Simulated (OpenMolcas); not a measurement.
Multiconfigurational calculation for Tm³⁺

- system: Tm³⁺, among 7 point charges of −1.5 e at 2.67 Å, pentagonal bipyramid (D5h), axial distortion 1.18, whose field is part of the energies.
- method: state-averaged CASSCF, active space 12 electrons in the shell 4f, basis ANO-RCC-VTZP, DKH2 scalar Hamiltonian, spin-orbit coupling by RASSI with atomic mean-field integrals (OpenMolcas)

### Key numbers

```tsv
quantity	value
outcome	converged
energy of the lowest spin-free term	−13559.36414 hartree
energy of the lowest spin-orbit level	−13559.39592 hartree
largest spread among components of a term	0.0 cm⁻¹
hardware	1 CPU thread, shared host
wall time	24 s
```

### Notes

Without dynamic correlation the splittings between terms come out too large, often by 20 to 50 %. Limits: point charges have no covalency.

### The input
```
&GATEWAY
Coord
1

Tm 0.0 0.0 0.0
Basis=ANO-RCC-VTZP
Group=NoSym
NoMove
AngMom=0.0 0.0 0.0
AMFI
XField
7 Angstrom 0
2.670000 0.000000 0.000000 -1.500000
0.825075 2.539321 0.000000 -1.500000
-2.160075 1.569387 0.000000 -1.500000
-2.160075 -1.569387 0.000000 -1.500000
0.825075 -2.539321 0.000000 -1.500000
0.000000 0.000000 3.150600 -1.500000
0.000000 0.000000 -3.150600 -1.500000
&SEWARD
&RASSCF
FileOrb=start.orb
Symmetry=1
Spin=3
nActEl=12 0 0
Inactive=27
Ras2=7
CIRoot=21 21 1
SDav=21
CIMx=300
Iter=120 100
PrWF=0.3
OrbListing=Nothing
MaxOrb=0
>>> COPY $Project.JobIph JOB001
&RASSCF
FileOrb=start.orb
Symmetry=1
Spin=1
nActEl=12 0 0
Inactive=27
Ras2=7
CIRoot=28 28 1
SDav=28
CIMx=300
Iter=120 100
PrWF=0.3
OrbListing=Nothing
MaxOrb=0
CIOnly
>>> COPY $Project.JobIph JOB002
&RASSI
NrOfJobIphs=2 21 27
1 2 3 4 5 6 7 8 9 10 11 12 13 14 15 16 17 18 19 20 21
1 2 3 4 5 6 7 8 9 10 11 12 13 14 15 16 17 18 19 20 21 22 23 24 25 26 27
IphNames
JOB001
JOB002
EJob
SpinOrbit
DIPRint=1.0
SOCoupling=1000.0
Subsets=2
Property=9
'ANGMOM' 1 'ANGMOM' 2 'ANGMOM' 3 'MLTPL  1' 1 'MLTPL  1' 2 'MLTPL  1' 3
'AMFI' 1 'AMFI' 2 'AMFI' 3
SOProperty=3
'ANGMOM' 1 'ANGMOM' 2 'ANGMOM' 3
```

The file start.orb holds starting orbitals from an earlier step. A driver script formed the levels outside the program, from RASSI's spin-orbit matrix and the active-space energies, averaged over the components of each term or state.

Launched with:
```bash
OMP_NUM_THREADS=1 MOLCAS_MEM=2252 MOLCAS_PROJECT=a pymolcas a.inp > a.log  # once for each step of the input, in one work folder
```

### Output (extracts)
```
--- SEWARD ---
Basis set label: TM.ANO-RCC...8S7P5D3F2G1H.

      Electronic valence basis set:
      ------------------
      Associated Effective Charge  69.000000 au
      Associated Actual Charge     69.000000 au
      Nuclear Model: Point charge

      Shell  nPrim  nBasis  Cartesian Spherical Contaminant
         s      25       8        X
         p      22       7        X
         d      15       5                 X
         f      11       3                 X
         g       4       2                 X
         h       2       1                 X
                  Relativistic Douglas-Kroll-Hess integrals:
                    - DKH order of Hamiltonian: 2
                    - DKH order of Properties : 0
                  Atomic mean-field integrals
--- RASSCF ---
Wave function specifications:
      -----------------------------

      Number of closed shell electrons          54
      Number of electrons in active shells      12
      Max number of holes in RAS1 space          0
      Max nr of electrons in RAS3 space          0
      Number of inactive orbitals               27
      Number of active orbitals                  7
      Number of secondary orbitals              70
      Spin quantum number                      1.0
      State symmetry                             1
Orbital specifications:
      -----------------------

      Symmetry species                           1
                                                 a
      Frozen orbitals                            0
      Inactive orbitals                         27
      Active orbitals                            7
      RAS1 orbitals                              0
      RAS2 orbitals                              7
      RAS3 orbitals                              0
      Secondary orbitals                        70
      Deleted orbitals                           0
      Number of basis functions                104
      Number of CSFs                            21
      Number of root(s) required                21
      Iter CI   SX   CI       RASSCF       Energy    max ROT     max BLB   max BLB  Level Ln srch  Step   QN
          iter iter root      energy       change     param      element    value   shift minimum  type update
 Nr of preliminary CI iterations:   1
      Total energies have been shifted. Add               -13000.00 au
        1   1   11    0  -559.14115041    0.00E+00  -7.33E-02   28  62 1  4.36E-01*  0.03   0.00    SX    NO
        2   1   14    0  -559.17245913   -3.13E-02*  7.37E-02   31  65 1 -4.36E-01*  0.01   0.00    SX    NO
        3   1   11    0  -559.11785829    5.46E-02*  7.77E-02   31  65 1  5.36E-01*  0.04   0.00    SX    NO
        4   1   14    0  -559.10795265    9.91E-03*  8.13E-02   31  65 1 -5.17E-01*  0.08   0.00    SX    NO
        5   1   11    0  -559.07052031    3.74E-02*  4.32E-02   31  65 1  5.94E-01*  0.07   0.48    SX   YES
        6   1   12    0  -559.32383179   -2.53E-01*  2.58E-03   32  73 1  3.42E-02*  0.00   0.96    QN   YES
        7   1   10    0  -559.32483259   -1.00E-03*  1.04E-03   32  66 1  5.53E-03*  0.00   1.00    QN   YES
        8   1    9    0  -559.32487221   -3.96E-05*  1.57E-04   27  43 1  9.50E-04*  0.00   0.92    QN   YES
        9   1    6    0  -559.32487378   -1.57E-06* -7.64E-06   15  37 1  1.56E-04*  0.00   0.98    QN   YES
       10   1    5    0  -559.32487379   -6.54E-09   3.48E-06   15  37 1  7.75E-06   0.00   1.06    QN   YES
      Convergence after 10 iterations
       11   1    5    0  -559.32487379   -3.09E-11   3.48E-06   15  37 1 -4.74E-07   0.00   1.06    QN   YES
      Natural orbitals and occupation numbers for root  1
      sym 1:   1.500000   1.500000   2.000000   2.000000   2.000000   1.500000   1.500000
      Natural orbitals and occupation numbers for root  2
      sym 1:   1.500000   1.500000   2.000000   2.000000   2.000000   1.500000   1.500000
      Natural orbitals and occupation numbers for root  3
      sym 1:   2.000000   1.500000   1.500000   2.000000   1.500000   2.000000   1.500000
::    RASSCF root number  1 Total energy: -13559.36413782
::    RASSCF root number  2 Total energy: -13559.36413782
::    RASSCF root number  3 Total energy: -13559.36281491
::    RASSCF root number  4 Total energy: -13559.36281491
::    RASSCF root number  5 Total energy: -13559.36147082
::    RASSCF root number  6 Total energy: -13559.36147082
::    RASSCF root number  7 Total energy: -13559.36034460
::    RASSCF root number  8 Total energy: -13559.36034460
::    RASSCF root number  9 Total energy: -13559.35960145
::    RASSCF root number 10 Total energy: -13559.35960145
::    RASSCF root number 11 Total energy: -13559.35934315
::    RASSCF root number 12 Total energy: -13559.32568757
::    RASSCF root number 13 Total energy: -13559.32546665
::    RASSCF root number 14 Total energy: -13559.32546665
::    RASSCF root number 15 Total energy: -13559.32487588
::    RASSCF root number 16 Total energy: -13559.32487588
::    RASSCF root number 17 Total energy: -13559.32368470
::    RASSCF root number 18 Total energy: -13559.32368470
::    RASSCF root number 19 Total energy: -13559.19407336
::    RASSCF root number 20 Total energy: -13559.18922591
::    RASSCF root number 21 Total energy: -13559.18922591
--- RASSCF ---
Wave function specifications:
      -----------------------------

      Number of closed shell electrons          54
      Number of electrons in active shells      12
      Max number of holes in RAS1 space          0
      Max nr of electrons in RAS3 space          0
      Number of inactive orbitals               27
      Number of active orbitals                  7
      Number of secondary orbitals              70
      Spin quantum number                      0.0
      State symmetry                             1
Orbital specifications:
      -----------------------

      Symmetry species                           1
                                                 a
      Frozen orbitals                            0
      Inactive orbitals                         27
      Active orbitals                            7
      RAS1 orbitals                              0
      RAS2 orbitals                              7
      RAS3 orbitals                              0
      Secondary orbitals                        70
      Deleted orbitals                           0
      Number of basis functions                104
      Number of CSFs                            28
      Number of root(s) required                28
      Iter CI   SX   CI       RASSCF       Energy    max ROT     max BLB   max BLB  Level Ln srch  Step   QN
          iter iter root      energy       change     param      element    value   shift minimum  type update
 Nr of preliminary CI iterations:   1
        1   1    0    0-13559.23898053    0.00E+00   0.00E+00   33  67 1 -7.78E-03*  0.00   0.00    SX    NO
      Natural orbitals and occupation numbers for root  1
      sym 1:   1.175177   1.912412   1.912412   1.175177   1.912412   1.912412   2.000000
      Natural orbitals and occupation numbers for root  2
      sym 1:   2.000000   1.912412   1.912412   1.175177   1.912412   1.912412   1.175177
      Natural orbitals and occupation numbers for root  3
      sym 1:   1.553370   1.723316   1.723315   2.000000   1.723315   1.553370   1.723314
::    RASSCF root number  1 Total energy: -13559.32030815
::    RASSCF root number  2 Total energy: -13559.32030815
::    RASSCF root number  3 Total energy: -13559.32005319
::    RASSCF root number  4 Total energy: -13559.32005319
::    RASSCF root number  5 Total energy: -13559.31994283
::    RASSCF root number  6 Total energy: -13559.31994283
::    RASSCF root number  7 Total energy: -13559.31945063
::    RASSCF root number  8 Total energy: -13559.31945063
::    RASSCF root number  9 Total energy: -13559.31923747
::    RASSCF root number 10 Total energy: -13559.23478883
::    RASSCF root number 11 Total energy: -13559.23332123
::    RASSCF root number 12 Total energy: -13559.23332122
::    RASSCF root number 13 Total energy: -13559.23071747
::    RASSCF root number 14 Total energy: -13559.23071747
::    RASSCF root number 15 Total energy: -13559.21103625
::    RASSCF root number 16 Total energy: -13559.21103625
::    RASSCF root number 17 Total energy: -13559.20783760
::    RASSCF root number 18 Total energy: -13559.20783749
::    RASSCF root number 19 Total energy: -13559.20551037
::    RASSCF root number 20 Total energy: -13559.20551037
::    RASSCF root number 21 Total energy: -13559.20388234
::    RASSCF root number 22 Total energy: -13559.20388234
::    RASSCF root number 23 Total energy: -13559.20281354
::    RASSCF root number 24 Total energy: -13559.20281354
::    RASSCF root number 25 Total energy: -13559.20220867
::    RASSCF root number 26 Total energy: -13559.20220867
::    RASSCF root number 27 Total energy: -13559.20201296
::    RASSCF root number 28 Total energy: -13558.98125102
--- RASSI ---
SPIN-FREE ENERGIES:
  (Shifted by EMIN (a.u.) =     -13559.3641378216)

 SF State       Relative EMIN(au)   Rel lowest level(eV)    D:o, cm**(-1)      L_eff

     1             0.0000000000        0.0000000000              0.0000         5.0
     2             0.0000000048        0.0000001302              0.0011         5.0
     3             0.0013229157        0.0359983714            290.3464         5.0
     4             0.0013229157        0.0359983714            290.3464         5.0
     5             0.0026670055        0.0725729154            585.3400         5.0
     6             0.0026670055        0.0725729154            585.3400         5.0
     7             0.0037932239        0.1032188818            832.5164         5.0
     8             0.0037932239        0.1032188818            832.5164         5.0
     9             0.0045363699        0.1234409146            995.6181         5.0
    10             0.0045363726        0.1234409860            995.6187         5.0
    11             0.0047946678        0.1304695563           1052.3079         5.0
    12             0.0384502527        1.0462846771           8438.8550         3.0
    13             0.0386711689        1.0522961134           8487.3405         3.0
    14             0.0386711700        1.0522961443           8487.3408         3.0
    15             0.0392619373        1.0683717412           8616.9992         3.0
    16             0.0392619373        1.0683717412           8616.9992         3.0
    17             0.0404531259        1.1007856331           8878.4349         3.0
    18             0.0404531259        1.1007856331           8878.4349         3.0
    22             0.0438296694        1.1926660634           9619.5005         4.0
    23             0.0438296694        1.1926660634           9619.5005         4.0
    24             0.0440846356        1.1996040471           9675.4591         4.0
    25             0.0440846356        1.1996040471           9675.4591         4.0
    26             0.0441949934        1.2026070346           9699.6799         4.0
    27             0.0441949934        1.2026070346           9699.6799         4.0
    28             0.0446871868        1.2160003004           9807.7039         4.0
    29             0.0446871874        1.2160003168           9807.7040         4.0
    30             0.0449003533        1.2218008571           9854.4885         4.0
    31             0.1293489896        3.5197653157          28388.8218         2.0
    32             0.1308165943        3.5597008738          28710.9238         2.0
    33             0.1308165968        3.5597009438          28710.9244         2.0
    34             0.1334203508        3.6305526991          29282.3823         2.0
    35             0.1334203508        3.6305526991          29282.3823         2.0
    36             0.1531015738        4.1661060595          33601.9115         6.0
    37             0.1531015738        4.1661060595          33601.9115         6.0
    38             0.1563002212        4.2531456888          34303.9334         6.0
    39             0.1563003303        4.2531486570          34303.9574         6.0
    40             0.1586274517        4.3164728572          34814.7015         6.0
    41             0.1586274517        4.3164728572          34814.7015         6.0
    42             0.1602554835        4.3607738594          35172.0132         6.0
    43             0.1602554835        4.3607738594          35172.0132         6.0
Eigenvalues of complex Hamiltonian:
   -----------------------------------
  (Shifted by EMIN (a.u.) =     -13559.3641378216)

 SO State       Relative EMIN(au)   Rel lowest level(eV)    D:o, cm**(-1)     J-value

     1            -0.0317847328        0.0000000000              0.0000         2.0
     2            -0.0317847328        0.0000000000              0.0000         2.0
     3            -0.0306632519        0.0305170498            246.1366         3.7
     4            -0.0306632504        0.0305170915            246.1369         3.7
     5            -0.0295273277        0.0614271229            495.4432         4.6
     6            -0.0295273277        0.0614271229            495.4432         4.6
     7            -0.0285068864        0.0891947441            719.4041         5.3
     8            -0.0285068864        0.0891947440            719.4041         5.3
     9            -0.0277032999        0.1110614483            895.7710         5.7
    10            -0.0277032999        0.1110614484            895.7710         5.7
    11            -0.0271910918        0.1249993388           1008.1877         5.9
    12            -0.0271910893        0.1249994081           1008.1882         5.9
    13            -0.0270153783        0.1297807482           1046.7523         6.0
    14             0.0018285355        0.9146636276           7377.2597         2.9
    15             0.0018285355        0.9146636276           7377.2597         2.9
    16             0.0018465315        0.9151533220           7381.2093         3.5
    17             0.0018465315        0.9151533220           7381.2093         3.5
    18             0.0019893866        0.9190406078           7412.5624         3.9
    19             0.0019893868        0.9190406122           7412.5624         3.9
    20             0.0020573959        0.9208912365           7427.4887         4.0
    21             0.0022273806        0.9255167549           7464.7961         1.6
    22             0.0022273806        0.9255167549           7464.7961         1.6
    23             0.0063218228        1.0369322017           8363.4222         1.8
    24             0.0063218267        1.0369323089           8363.4231         1.8
    25             0.0077510341        1.0758230228           8677.0979         3.2
    26             0.0077510341        1.0758230227           8677.0979         3.2
    27             0.0089129909        1.1074414781           8932.1179         4.1
    28             0.0089129909        1.1074414779           8932.1179         4.1
    29             0.0098337950        1.1324978363           9134.2111         4.6
    30             0.0098337950        1.1324978362           9134.2111         4.6
    31             0.0104371515        1.1489160004           9266.6325         4.9
    32             0.0104371538        1.1489160642           9266.6330         4.9
    33             0.0106488366        1.1546762474           9313.0920         5.0
    34             0.0303680971        1.6912646603          13640.9694         1.6
    35             0.0303680971        1.6912646603          13640.9694         1.6
    36             0.0311250685        1.7118629014          13807.1054         2.8
    37             0.0311250685        1.7118629015          13807.1054         2.8
    38             0.0318666470        1.7320422807          13969.8631         3.5
    39             0.0318666470        1.7320422807          13969.8631         3.5
    40             0.0323542148        1.7453096759          14076.8719         3.9
    41             0.0323542161        1.7453097120          14076.8722         3.9
Weights of the five most important spin-orbit-free states for each spin-orbit state.

 SO State  Total energy (au)           Spin-free states, spin, and weights
 -------------------------------------------------------------------------------------------------------
    1        -0.031785       1 1.0  0.4967    2 1.0  0.4967   37 0.0  0.0033   36 0.0  0.0033   40 0.0  0.0000
    2        -0.031785       1 1.0  0.4967    2 1.0  0.4967   36 0.0  0.0033   37 0.0  0.0033   40 0.0  0.0000
    3        -0.030663       4 1.0  0.4092    3 1.0  0.4092    1 1.0  0.1753   38 0.0  0.0064    2 1.0  0.0000
    4        -0.030663       3 1.0  0.4092    4 1.0  0.4092    2 1.0  0.1753   39 0.0  0.0064    1 1.0  0.0000
    5        -0.029527       6 1.0  0.3304    5 1.0  0.3304    4 1.0  0.1692    3 1.0  0.1475    2 1.0  0.0080
    6        -0.029527       5 1.0  0.3304    6 1.0  0.3304    3 1.0  0.1692    4 1.0  0.1475    2 1.0  0.0080
    7        -0.028507       6 1.0  0.4214    7 1.0  0.2620    8 1.0  0.2620    3 1.0  0.0239    4 1.0  0.0239
    8        -0.028507       5 1.0  0.4214    8 1.0  0.2620    7 1.0  0.2620    4 1.0  0.0239    3 1.0  0.0239
    9        -0.027703       7 1.0  0.4649    9 1.0  0.2036   10 1.0  0.2036    5 1.0  0.0469    6 1.0  0.0469
   10        -0.027703       8 1.0  0.4649    9 1.0  0.2036   10 1.0  0.2036    6 1.0  0.0469    5 1.0  0.0469
   11        -0.027191       9 1.0  0.5325   11 1.0  0.3082    7 1.0  0.0764    8 1.0  0.0764   46 0.0  0.0062
   12        -0.027191      10 1.0  0.5325   11 1.0  0.3082    8 1.0  0.0764    7 1.0  0.0764   47 0.0  0.0062
```

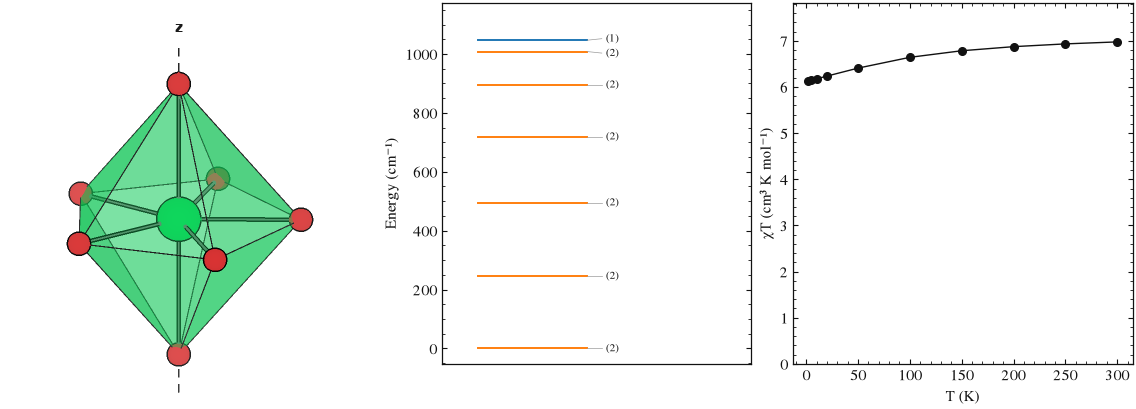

**Figure 1.** Tm³⁺ (4f¹²) among 7 point charges of −1.5 e at 2.67 Å, arranged as: pentagonal bipyramid (D5h), axial distortion 1.18, with its levels and susceptibility. Labels give the representation in O, Td, D4 or D3 as the site allows (double group for half-integer spin) where it could be assigned and, in brackets, the degeneracy; spin-free states, where drawn, share the zero of the spin-orbit levels. Powder susceptibility by Van Vleck's formula. The ground level is doubly degenerate, 99 % from states of spin multiplicity 3 (of the 28 states of multiplicity 1, 27 enter the spin-orbit step), effective J = 6.00, with |mJ| = 6 the largest share (100 %). Its principal g values are 0.00, 0.00 and 13.99, easy-axis. The next level lies at 246 cm⁻¹. The lowest J multiplet spreads over 1,050 cm⁻¹. χT is 6.13 cm³ K mol⁻¹ at 2 K and 6.98 at 300 K, an effective moment of 7.47 μB.
